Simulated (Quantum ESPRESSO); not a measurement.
## CsCl (Pm-3m): a worked LO-TO splitting

How high does the longitudinal optical mode of CsCl (Pm-3m) lie, given the transverse one, the Born charge and ε∞?

Program: Quantum ESPRESSO 7.5. Level of theory: DFT LDA, scalar-relativistic, plane waves, PseudoDojo norm-conserving pseudopotentials. Results are calculated unless marked as measured.

## 1. Set-up

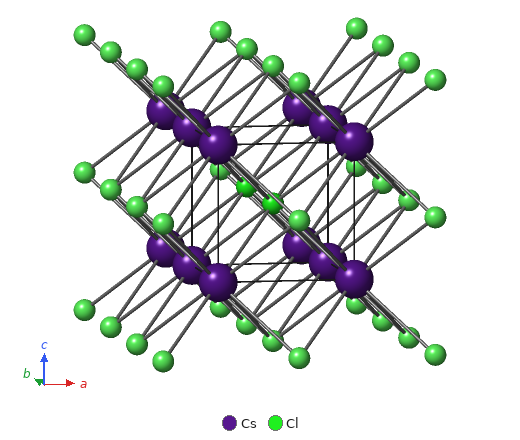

Start, viewed slightly off an axis; caesium purple, chlorine green. 1×2×1 cells are drawn. Some periodic images of atoms are drawn too.

This is the cell after its relaxation at this level of theory, not the database cell from which that began.

## 2. What the response run gave

A linear-response run on the relaxed cell, with the response to an electric field; only its zone-centre results are used. Cutoff 48 Ry, k mesh 6×6×6.

The log of the run:

```text
[banners, grids, parts of the stress and lines that vanish by symmetry left out]
Program PHONON v.7.5
     Reading xml data from directory:

[...]
Exchange-correlation= PW
                           (   1   4   0   0   0   0   0)
[...]
kinetic-energy cut-off    =      48.0000  Ry
     charge density cut-off    =     192.0000  Ry
     convergence threshold     =      1.0E-18
[...]
Exchange-correlation= PW
                           (   1   4   0   0   0   0   0)
[...]
q = (   0.0000000   0.0000000   0.0000000 )
     49 Sym.Ops. (with q -> -q+G )
     G cutoff =  273.0502  (  18949 G-vectors)     FFT grid: ( 36, 36, 36)
     number of k points=    20
[...]
Mode symmetry, O_h (m-3m)  point group:
[...]
Dielectric constant
[...]
End of electric fields calculation
          Dielectric constant in cartesian axis
          (       3.170258409       0.000000000       0.000000000 )
          (       0.000000000       3.170258409       0.000000000 )
          (       0.000000000       0.000000000       3.170258409 )
          Effective charges (d Force / dE) in cartesian axis without acoustic sum rule applied (asr)
           atom    1  Cs    Mean Z*:        1.35113
      Ex  (        1.35113        0.00000        0.00000 )
      Ey  (        0.00000        1.35113        0.00000 )
      Ez  (        0.00000        0.00000        1.35113 )
           atom    2  Cl    Mean Z*:       -1.35420
      Ex  (       -1.35420        0.00000        0.00000 )
      Ey  (        0.00000       -1.35420        0.00000 )
      Ez  (        0.00000        0.00000       -1.35420 )
          Effective charges Sum: Mean:       -0.00307
[...]
Effective charges (d Force / dE) in cartesian axis with asr applied:
           atom    1  Cs    Mean Z*:        1.35266
[...]
atom    2  Cl    Mean Z*:       -1.35266
[...]
Representation #   1 modes #   1   2   3
[...]
End of self-consistent calculation
     Convergence has been achieved
     Representation #   2 modes #   4   5   6
[...]
End of self-consistent calculation
     Convergence has been achieved
[...]
Dielectric constant in cartesian axis
          (       3.170258409       0.000000000       0.000000000 )
          (       0.000000000       3.170258409       0.000000000 )
          (       0.000000000       0.000000000       3.170258409 )
          Effective charges (d Force / dE) in cartesian axis without acoustic sum rule applied (asr)
           atom    1  Cs    Mean Z*:        1.35113
      Ex  (        1.35113        0.00000        0.00000 )
      Ey  (        0.00000        1.35113        0.00000 )
      Ez  (        0.00000        0.00000        1.35113 )
           atom    2  Cl    Mean Z*:       -1.35420
      Ex  (       -1.35420        0.00000        0.00000 )
      Ey  (        0.00000       -1.35420        0.00000 )
      Ez  (        0.00000        0.00000       -1.35420 )
          Effective charges Sum: Mean:       -0.00307
[...]
Effective charges (d Force / dE) in cartesian axis with asr applied:
           atom    1  Cs    Mean Z*:        1.35266
[...]
atom    2  Cl    Mean Z*:       -1.35266
[...]
q = (    0.000000000   0.000000000   0.000000000 )
[...]
freq (    1) =       0.013228 [THz] =       0.441234 [cm-1]
     freq (    2) =       0.013228 [THz] =       0.441234 [cm-1]
     freq (    3) =       0.013228 [THz] =       0.441234 [cm-1]
     freq (    4) =       3.365584 [THz] =     112.263812 [cm-1]
     freq (    5) =       3.365584 [THz] =     112.263812 [cm-1]
     freq (    6) =       3.365584 [THz] =     112.263812 [cm-1]
[...]
Mode symmetry, O_h (m-3m)  point group:
     freq (   1-   3) =          0.4  [cm-1]   --> T_1u G_15  G_4- I
     freq (   4-   6) =        112.3  [cm-1]   --> T_1u G_15  G_4- I

   JOB DONE.
```

```
                       quantity    value
             cell volume Ω (Å³)   62.338
                 mass of Cs (u)  132.905
                 mass of Cl (u)   35.450
     Born charge of Cs, raw (e)    1.351
     Born charge of Cl, raw (e)   -1.354
                             ε∞    3.170
ω(TO) after the sum rule (cm⁻¹)    112.3
```

## 3. The calculation

The charges must sum to zero over the cell; taking off their mean, -0.002 e, leaves Z* = 1.353 e on Cs. In the polar mode Cs moves against Cl, so the reduced mass is μ = 132.91 × 35.45 / 168.36 = 27.985 u.

A longitudinal wave builds up a field that adds to the restoring force: ω(LO)² = ω(TO)² + 4π Z*² / (μ Ω ε∞), in Hartree atomic units. With μ = 51014 electron masses and Ω = 420.68 bohr³ the second term is 3.3794e-07 Ha², or 16278 cm⁻² (1 Ha = 219474.6 cm⁻¹).

So ω(LO) = √(12602 + 16278) = 169.9 cm⁻¹, and by the Lyddane-Sachs-Teller relation ε₀ = ε∞ (ω(LO)/ω(TO))² = 7.27.

## 4. Check against the program

The analysis program adds the same non-analytic term to the full matrix, here for q along (1 0 0).

The log of the run:

```text
[banner, memory and clock lines left out]
Program DYNMAT v.7.5

     Reading Dynamical Matrix from file g.dyn
     ...Force constants read
     ...epsilon and Z* read

     Polarizability (A^3 units)
     multiply by 0.580242 for Clausius-Mossotti correction
        10.766053    0.000000    0.000000
         0.000000   10.766053    0.000000
         0.000000    0.000000   10.766053

     IR activities are in (D/A)^2/amu units

# mode   [cm-1]    [THz]      IR
    1     -0.00   -0.0000    0.0000
    2      0.00    0.0000    0.0000
    3      0.00    0.0000    0.0000
    4    112.26    3.3656    1.5084
    5    112.26    3.3656    1.5084
    6    169.95    5.0949    1.5084
```

ε₀ comes from the program's run without a direction of q.

```
    quantity  by hand  program
ω(LO) (cm⁻¹)    169.9    169.9
          ε₀     7.27     7.26
```

## 5. Outcome

* TO mode: 112.3 cm⁻¹
* LO mode: 169.9 cm⁻¹
* static dielectric constant: 7.265

The LO mode of CsCl (Pm-3m) lies at 170 cm⁻¹, 58 cm⁻¹ above the TO mode; the formula meets the program within 0.1 cm⁻¹, as it must for a cubic crystal with one polar mode. ω(LO)² − ω(TO)² goes with Z*²/ε∞: an error of 5 % in ε∞ would move the LO mode by 2.3 cm⁻¹, and semilocal functionals tend to overestimate ε∞. These are harmonic values at zero temperature, at the volume of this functional, for the structure held cubic; stability elsewhere in the zone is no part of this calculation.

Wall times in the study that this comes from, which may hold more runs than are used here (LDA, CsCl, 2 atoms, k-mesh 6×6×6, cutoff 48 Ry), on shared hosts:

| program | run | hardware | runs | wall time |
| --- | --- | --- | --- | --- |
| Quantum ESPRESSO's pw.x | SCF | 4 MPI ranks of Arm Neoverse V2 | 1 | 3 s |
| Quantum ESPRESSO's ph.x | phonons by linear response | 4 MPI ranks of Arm Neoverse V2 | 1 | 36 s |
| Quantum ESPRESSO's dynmat.x | zone-centre modes, IR and Raman | 1 thread of Arm Neoverse V2 | 2 | 0.46 to 0.47 s each |

Each time is that of one step. Some steps read the files of earlier runs, which need not all be listed here.

[Host names and launcher messages were left out of these logs when they were recorded.]

[Logs are printed without paths, hosts, clocks, repeated set-up lines and the standing remarks that a program may print on its own settings, such as how far it seeks lower states.]

[Hosts, paths, dates, database ids (printed as entryN), source tags and the programs' standing remarks are cut or masked in the printed files.]
